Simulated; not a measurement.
# Structure of LaIrP

LaIrP, tetragonal, space group I4₁md (No. 109), with a = 4.121 Å and c = 14.182 Å. This is the relaxed structure, by PBEsol.

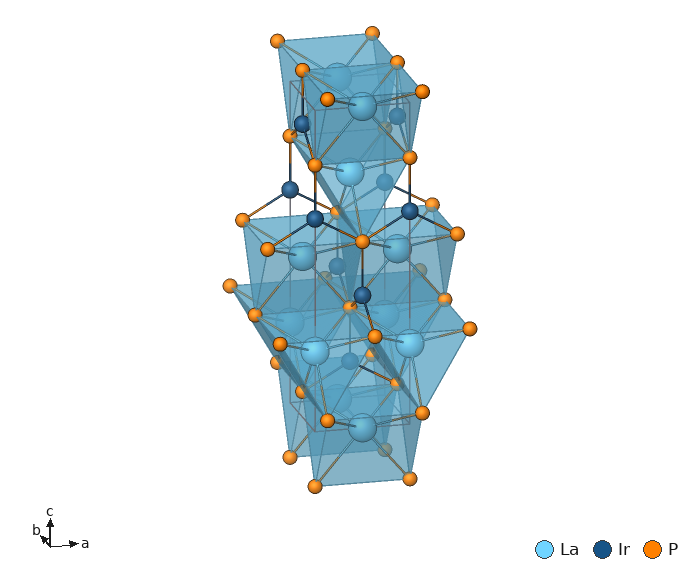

The La atoms sit inside the shaded polyhedra. Thin lines mark the conventional cell. Atoms beyond the cell are drawn where they complete the neighbours of those inside.

Around each La lie six P, at the corners of a trigonal prism, 3.12–3.18 Å away. Around each Ir lie three P, in a flat triangle, 2.37 Å away. The LaP₆ trigonal prisms share faces, edges and corners with one another. Each P is bound to three Ir and six La. Taken together, the bonds run through the whole crystal in three dimensions.

With 4 formula units in a cell of 240.8 Å³ the density is 9.99 g/cm³. Whether LaIrP takes this structure at room conditions isn't tested here.

Cost of the run (cell relaxation, PBEsol, LaPIr, 6 atoms, k-mesh 13×13×13, cutoff 420 eV): 8.1 min of wall time on 1 thread of Arm Neoverse V2, shared host.
